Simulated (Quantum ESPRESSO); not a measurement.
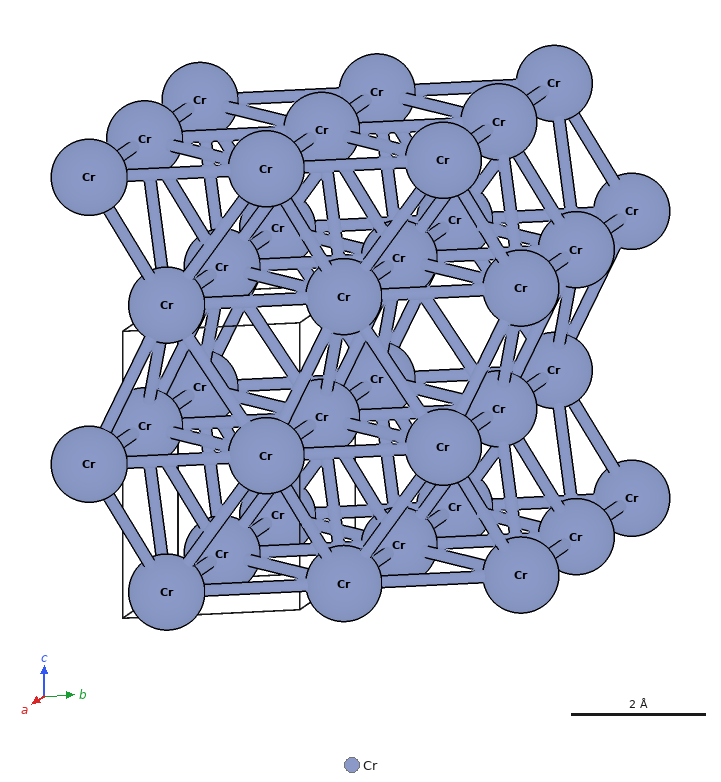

Figure 1. The input geometry (ball-and-stick view of the cell of the calculation, repeated 3 × 3 × 2, seen slightly off an axis). An atom can appear more than once, as a periodic image. Near neighbours in the periodic cell (some may lie outside the picture): Cr has 12 Cr at 2.71 Å.

Cr: relaxation of cell and atoms (part 1 of 2)

The run: relaxation of cell and atoms of Cr (P6₃/mmc, 2 atoms in the cell). Method and program: Kohn-Sham DFT of a periodic cell, PBEsol, GBRV 1.5 PBEsol, spin-polarised (Quantum ESPRESSO 7.5).

The structure derives from an entry of the Crystallography Open Database.

**Log**
```
This program is part of the open-source Quantum ESPRESSO suite
     for quantum simulation of materials; please cite
         "P. Giannozzi et al., J. Phys.:Condens. Matter 21 395502 (2009);
         "P. Giannozzi et al., J. Phys.:Condens. Matter 29 465901 (2017);
         "P. Giannozzi et al., J. Chem. Phys. 152 154105 (2020);
          URL
     in publications or presentations arising from this work. More details at

     Message from routine setup:
     using ibrav=0 with symmetry is DISCOURAGED, use correct ibrav instead

     K-points division:     npool     =       2
     Subspace diagonalization in iterative solution of the eigenvalue problem:
     a serial algorithm will be used

     G-vector sticks info
     --------------------
     sticks:   dense  smooth     PW     G-vecs:    dense   smooth      PW
     Sum         745     379    121                27113     9621    1737

     Using Slab Decomposition

     bravais-lattice index     =            0
     lattice parameter (alat)  =       8.0000  a.u.
     unit-cell volume          =     189.8390 (a.u.)^3
     number of atoms/cell      =            2
     number of atomic types    =            1
     number of electrons       =        28.00
     number of Kohn-Sham states=           24
     kinetic-energy cutoff     =      52.0000  Ry
     charge density cutoff     =     414.0000  Ry
     scf convergence threshold =      4.0E-10
     mixing beta               =       0.3000
     number of iterations used =            8  plain     mixing
     energy convergence thresh.=      1.0E-05
     force convergence thresh. =      4.0E-04
     press convergence thresh. =      3.0E-01
     Exchange-correlation= SLA  PW   PSX  PSC
                           (   1   4  10   8   0   0   0)
     nstep                     =           40

     celldm(1)=   8.000000  celldm(2)=   0.000000  celldm(3)=   0.000000
     celldm(4)=   0.000000  celldm(5)=   0.000000  celldm(6)=   0.000000

     crystal axes: (cart. coord. in units of alat)
               a(1) = (   0.641090   0.000000   0.000000 )
               a(2) = (  -0.320545   0.555200   0.000000 )
               a(3) = (   0.000000   0.000000   1.041712 )

     reciprocal axes: (cart. coord. in units 2 pi/alat)
               b(1) = (  1.559844  0.900577 -0.000000 )
               b(2) = (  0.000000  1.801153  0.000000 )
               b(3) = (  0.000000 -0.000000  0.959959 )

     PseudoPot. # 1 for Cr read from file:
     cr_pbesol_v1.5.uspp.F.UPF
     Pseudo is Ultrasoft + core correction, Zval = 14.0
     Generated by new atomic code, or converted to UPF format
     Using radial grid of  857 points,  6 beta functions with:
                l(1) =   0
                l(2) =   0
                l(3) =   1
                l(4) =   1
                l(5) =   2
                l(6) =   2
     Q(r) pseudized with  8 coefficients,  rinner =    0.950   0.950   0.950
                                                       0.950   0.950

     atomic species   valence    mass     pseudopotential
     Cr               14.00    51.99610     Cr( 1.00)

     Starting magnetic structure
     atomic species   magnetization
     Cr              0.214

     24 Sym. Ops., with inversion, found (12 have fractional translation)

   Cartesian axes

     site n.     atom                  positions (alat units)
         1        Cr     tau(   1) = (   0.3205448   0.1850666   0.7812836  )
         2        Cr     tau(   2) = (  -0.0000000   0.3701332   0.2604279  )

     number of k points=    64  Fermi-Dirac smearing, width (Ry)=  0.0037
                       cart. coord. in units 2pi/alat
        k(    1) = (   0.0000000   0.0000000   0.0000000), wk =   0.0013774
        k(    2) = (   0.0000000   0.0000000   0.1599931), wk =   0.0027548
        k(    3) = (   0.0000000   0.0000000   0.3199862), wk =   0.0027548
        k(    4) = (   0.0000000   0.0000000  -0.4799793), wk =   0.0013774
        k(    5) = (   0.0000000   0.1637412   0.0000000), wk =   0.0082645
        k(    6) = (   0.0000000   0.1637412   0.1599931), wk =   0.0165289
        k(    7) = (   0.0000000   0.1637412   0.3199862), wk =   0.0165289
        k(    8) = (   0.0000000   0.1637412  -0.4799793), wk =   0.0082645
        k(    9) = (   0.0000000   0.3274824   0.0000000), wk =   0.0082645
        k(   10) = (   0.0000000   0.3274824   0.1599931), wk =   0.0165289
        k(   11) = (   0.0000000   0.3274824   0.3199862), wk =   0.0165289
        k(   12) = (   0.0000000   0.3274824  -0.4799793), wk =   0.0082645
        k(   13) = (   0.0000000   0.4912236   0.0000000), wk =   0.0082645
        k(   14) = (   0.0000000   0.4912236   0.1599931), wk =   0.0165289
        k(   15) = (   0.0000000   0.4912236   0.3199862), wk =   0.0165289
        k(   16) = (   0.0000000   0.4912236  -0.4799793), wk =   0.0082645
        k(   17) = (   0.0000000   0.6549648   0.0000000), wk =   0.0082645
        k(   18) = (   0.0000000   0.6549648   0.1599931), wk =   0.0165289
        k(   19) = (   0.0000000   0.6549648   0.3199862), wk =   0.0165289
        k(   20) = (   0.0000000   0.6549648  -0.4799793), wk =   0.0082645
        k(   21) = (   0.0000000   0.8187060   0.0000000), wk =   0.0082645
        k(   22) = (   0.0000000   0.8187060   0.1599931), wk =   0.0165289
        k(   23) = (   0.0000000   0.8187060   0.3199862), wk =   0.0165289
        k(   24) = (   0.0000000   0.8187060  -0.4799793), wk =   0.0082645
        k(   25) = (   0.1418040   0.2456118   0.0000000), wk =   0.0082645
        k(   26) = (   0.1418040   0.2456118   0.1599931), wk =   0.0165289
        k(   27) = (   0.1418040   0.2456118   0.3199862), wk =   0.0165289
        k(   28) = (   0.1418040   0.2456118  -0.4799793), wk =   0.0082645
        k(   29) = (   0.1418040   0.4093530   0.0000000), wk =   0.0165289
        k(   30) = (   0.1418040   0.4093530   0.1599931), wk =   0.0330579
        k(   31) = (   0.1418040   0.4093530   0.3199862), wk =   0.0330579
        k(   32) = (   0.1418040   0.4093530  -0.4799793), wk =   0.0165289
        k(   33) = (   0.1418040   0.5730942   0.0000000), wk =   0.0165289
        k(   34) = (   0.1418040   0.5730942   0.1599931), wk =   0.0330579
        k(   35) = (   0.1418040   0.5730942   0.3199862), wk =   0.0330579
        k(   36) = (   0.1418040   0.5730942  -0.4799793), wk =   0.0165289
        k(   37) = (   0.1418040   0.7368354   0.0000000), wk =   0.0165289
        k(   38) = (   0.1418040   0.7368354   0.1599931), wk =   0.0330579
        k(   39) = (   0.1418040   0.7368354   0.3199862), wk =   0.0330579
        k(   40) = (   0.1418040   0.7368354  -0.4799793), wk =   0.0165289
        k(   41) = (   0.1418040   0.9005766   0.0000000), wk =   0.0082645
        k(   42) = (   0.1418040   0.9005766   0.1599931), wk =   0.0165289
        k(   43) = (   0.1418040   0.9005766   0.3199862), wk =   0.0165289
        k(   44) = (   0.1418040   0.9005766  -0.4799793), wk =   0.0082645
        k(   45) = (   0.2836081   0.4912236   0.0000000), wk =   0.0082645
        k(   46) = (   0.2836081   0.4912236   0.1599931), wk =   0.0165289
        k(   47) = (   0.2836081   0.4912236   0.3199862), wk =   0.0165289
        k(   48) = (   0.2836081   0.4912236  -0.4799793), wk =   0.0082645
        k(   49) = (   0.2836081   0.6549648   0.0000000), wk =   0.0165289
        k(   50) = (   0.2836081   0.6549648   0.1599931), wk =   0.0330579
        k(   51) = (   0.2836081   0.6549648   0.3199862), wk =   0.0330579
        k(   52) = (   0.2836081   0.6549648  -0.4799793), wk =   0.0165289
        k(   53) = (   0.2836081   0.8187060   0.0000000), wk =   0.0165289
        k(   54) = (   0.2836081   0.8187060   0.1599931), wk =   0.0330579
        k(   55) = (   0.2836081   0.8187060   0.3199862), wk =   0.0330579
        k(   56) = (   0.2836081   0.8187060  -0.4799793), wk =   0.0165289
        k(   57) = (   0.4254121   0.7368354   0.0000000), wk =   0.0082645
        k(   58) = (   0.4254121   0.7368354   0.1599931), wk =   0.0165289
        k(   59) = (   0.4254121   0.7368354   0.3199862), wk =   0.0165289
        k(   60) = (   0.4254121   0.7368354  -0.4799793), wk =   0.0082645
        k(   61) = (   0.4254121   0.9005766   0.0000000), wk =   0.0082645
        k(   62) = (   0.4254121   0.9005766   0.1599931), wk =   0.0165289
        k(   63) = (   0.4254121   0.9005766   0.3199862), wk =   0.0165289
        k(   64) = (   0.4254121   0.9005766  -0.4799793), wk =   0.0082645

     Dense  grid:    27113 G-vectors     FFT dimensions: (  36,  36,  54)

     Smooth grid:     9621 G-vectors     FFT dimensions: (  24,  24,  40)

     Check: negative core charge=   -0.000005
     Generating pointlists ...
     new r_m :   0.2636 (alat units)  2.1086 (a.u.) for type    1

     Initial potential from superposition of free atoms

     starting charge      26.0000, renormalised to      28.0000

     negative rho (up, down):  1.031E-03 6.668E-04
     Starting wfcs are   20 randomized atomic wfcs +    4 random wfcs

     Self-consistent Calculation

     iteration #  1     ecut=    52.00 Ry     beta= 0.30
     Davidson diagonalization with overlap
     ethr =  1.00E-02,  avg # of iterations =  5.7

     negative rho (up, down):  1.268E-03 1.334E-03

     total energy              =    -349.94106848 Ry
     estimated scf accuracy    <       5.05258006 Ry

     total magnetization       =     2.14 Bohr mag/cell
     absolute magnetization    =     2.15 Bohr mag/cell

     iteration #  2     ecut=    52.00 Ry     beta= 0.30
     Davidson diagonalization with overlap
     ethr =  1.00E-02,  avg # of iterations =  2.0

     negative rho (up, down):  7.196E-04 1.707E-03

     total energy              =    -350.61866043 Ry
     estimated scf accuracy    <       0.09272229 Ry

     total magnetization       =     3.69 Bohr mag/cell
     absolute magnetization    =     3.69 Bohr mag/cell

     iteration #  3     ecut=    52.00 Ry     beta= 0.30
     Davidson diagonalization with overlap
     ethr =  3.31E-04,  avg # of iterations =  3.7

     negative rho (up, down):  0.000E+00 2.177E-03

     total energy              =    -350.64846701 Ry
     estimated scf accuracy    <       0.02098667 Ry

     total magnetization       =     3.81 Bohr mag/cell
     absolute magnetization    =     3.81 Bohr mag/cell

     iteration #  4     ecut=    52.00 Ry     beta= 0.30
     Davidson diagonalization with overlap
     ethr =  7.50E-05,  avg # of iterations =  2.7

     negative rho (up, down):  0.000E+00 2.491E-03

     total energy              =    -350.63570170 Ry
     estimated scf accuracy    <       0.09906755 Ry

     total magnetization       =     3.06 Bohr mag/cell
     absolute magnetization    =     3.06 Bohr mag/cell

     iteration #  5     ecut=    52.00 Ry     beta= 0.30
     Davidson diagonalization with overlap
     ethr =  7.50E-05,  avg # of iterations =  2.9

     negative rho (up, down):  0.000E+00 3.219E-03

     total energy              =    -350.66362835 Ry
     estimated scf accuracy    <       0.01169265 Ry

     total magnetization       =     3.05 Bohr mag/cell
     absolute magnetization    =     3.06 Bohr mag/cell

     iteration #  6     ecut=    52.00 Ry     beta= 0.30
     Davidson diagonalization with overlap
     ethr =  4.18E-05,  avg # of iterations =  1.1

     negative rho (up, down):  0.000E+00 2.015E-03

     total energy              =    -350.65874173 Ry
     estimated scf accuracy    <       0.02166337 Ry

     total magnetization       =     3.29 Bohr mag/cell
     absolute magnetization    =     3.29 Bohr mag/cell

     iteration #  7     ecut=    52.00 Ry     beta= 0.30
     Davidson diagonalization with overlap
     ethr =  4.18E-05,  avg # of iterations =  1.5

     negative rho (up, down):  0.000E+00 1.876E-03

     total energy              =    -350.66468795 Ry
     estimated scf accuracy    <       0.00107749 Ry

     total magnetization       =     2.79 Bohr mag/cell
     absolute magnetization    =     2.79 Bohr mag/cell

     iteration #  8     ecut=    52.00 Ry     beta= 0.30
     Davidson diagonalization with overlap
     ethr =  3.85E-06,  avg # of iterations =  2.0

     negative rho (up, down):  0.000E+00 1.845E-03

     total energy              =    -350.66560452 Ry
     estimated scf accuracy    <       0.00044813 Ry
```

Time and hardware: the PBEsol cell relaxation behind this (2 atoms in its input) needed 5.4 min of wall time on 2 MPI ranks of Arm Neoverse V1. The command was `OMP_NUM_THREADS=1 mpirun -n 2 pw.x -nk 2 -in pw.in > pw.out`. The host was shared with other jobs, which can slow a run.
